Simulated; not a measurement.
## GaP (F-43m): optical mode 1 T2, doublet against strain, fitted and tested on a withheld row

System: GaP (F-43m), 1 P and 1 Ga in the cell. From the study “GaP (F-43m) under uniaxial strain along [001]”.

Method: DFT LDA, scalar-relativistic, plane waves, PAW; PAW set soft_1. Settings shared by all rows: cutoff 420 eV. With the field response the log warns that the k mesh is coarse for the force constants too, so the frequencies are to be taken as unconverged. These are harmonic frequencies at zero temperature: anharmonic shifts, linewidths and thermal expansion are left out. The PAW files were made for PBE; the program adapts parts of them to the functional of the run, but their partial waves stay those of PBE, an approximation that was not tested in this session. Only the zone centre was solved, so an instability at another wavevector cannot show here.

Without the LO-TO term; optical modes are counted from below at rest and tracked from member to member by their patterns, and modes that stay within 0.3 cm⁻¹ of each other stand once; labels, where given, are those at rest; the edges not held and the atoms are relaxed in each cell.

Computed values, one withheld:

```csv
strain (%),"optical mode 1 T2, doublet (cm⁻¹)"
-4,371.30
-3,370.01
-2,368.52
-1,?
0,364.97
1,362.94
2,360.74
3,358.39
4,355.89
```

Q: Fit the rows given and predict the optical mode 1 T2, doublet at strain = -1 %.

**Law.** A mode that keeps its pattern shifts smoothly with strain, linearly at first; a cubic holds the slope and its change. In symbols, ω = c0 + c1 x + c2 x² + c3 x³, x in %, with optical mode 1 T2, doublet in cm⁻¹.

**Fit.** Least squares on 8 rows gives c0 = 364.974, c1 = -1.9506, c2 = -0.086107 and c3 = 0.0015233.

```csv
strain (%),computed,fit,computed − fit
-4,371.30,371.301,-0.001
-3,370.01,370.010,0.000
-2,368.52,368.519,0.001
0,364.97,364.974,-0.004
1,362.94,362.939,0.001
2,360.74,360.741,-0.001
3,358.39,358.388,0.002
4,355.89,355.891,-0.001
```

At zero strain the mode shifts by -1.95 cm⁻¹, or -0.534 %, for each percent of strain.

**Prediction.** At strain = -1 % the law predicts 366.837 cm⁻¹. The computed value is 366.84 cm⁻¹, within one unit of its last digit of the prediction. The row lies between fitted rows, so this is an interpolation. The miss is of the size of the rounding of the printed values.

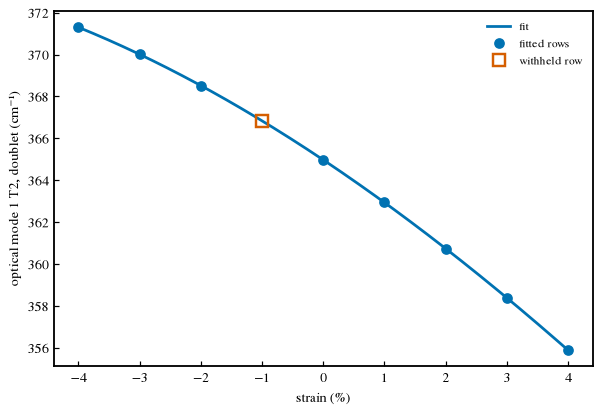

The rows, the fitted law and the withheld row.

Measured cost of this study's runs, whether or not they are used above (LDA, GaP, 2 atoms, cutoff 420 eV), all on 4 threads of Arm Neoverse V1, shared host:

| run | k-mesh | runs | wall time |
| --- | --- | --- | --- |
| cell relaxation | 8×8×8 | 1 | 3.4 s |
| cell relaxation | 12×12×12 | 9 | 3 to 11 s each |
| DFPT phonons | 12×12×12 | 9 | 33 s to 2 min each |

[Logs are printed without paths, hosts, clocks, repeated set-up lines and the standing remarks that a program may print on its own settings, such as how far it seeks lower states.]

[Hosts, paths, dates, database ids (printed as entryN), source tags and the programs' standing remarks are cut or masked in the printed files.]
